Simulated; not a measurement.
# How LiF expands on heating

Griceite (LiF, space group Fm3̄m, No. 225); a = 3.909 Å. Computed with LDA phonons in the quasi-harmonic approximation.

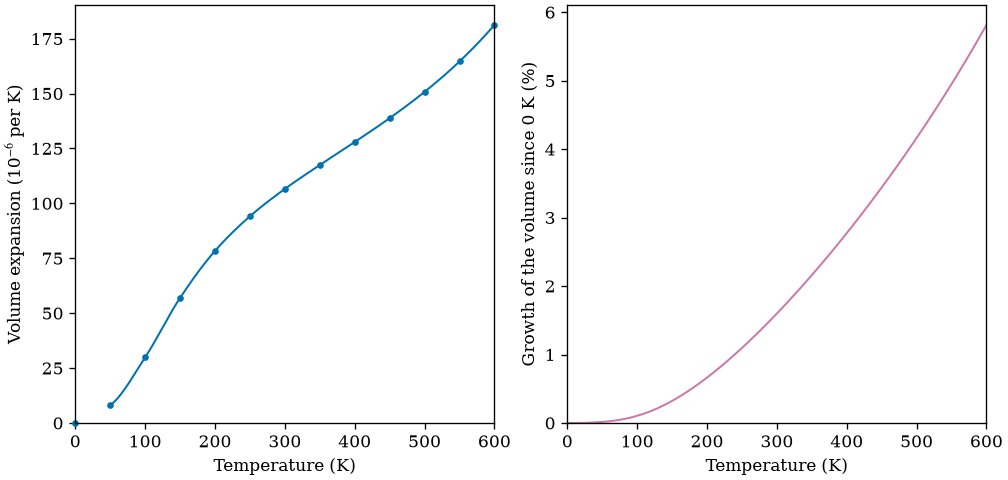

At 300 K the volume grows by 106.6 × 10⁻⁶ per kelvin, which is 35.5 × 10⁻⁶ for a length. From 0 to 600 K the volume grows by 5.81 % in all. These are quasi-harmonic values: phonons at several volumes, no other anharmonic effects.

Wall times in the study that this comes from, which may hold more runs than are used here (unnamed code, LDA, LiF, 2 atoms), all on 4 threads of Arm Neoverse V2, shared host:

| run | k-mesh | cutoff | q-mesh | runs | wall time |
| --- | --- | --- | --- | --- | --- |
| SCF | 8×8×8 | 420 eV | – | 1 | 0.68 s |
| cell relaxation | 10×10×10 | 420 eV | – | 2 | 0.45 to 1.7 s each |
| cell relaxation | 12×12×12 | 420 eV | – | 1 | 0.5 s |
| cell relaxation | 12×12×12 | 550 eV | – | 1 | 0.64 s |
| DFPT phonons and thermal expansion | 12×12×12 | 550 eV | 4×4×4 | 1 | 6.3 min |
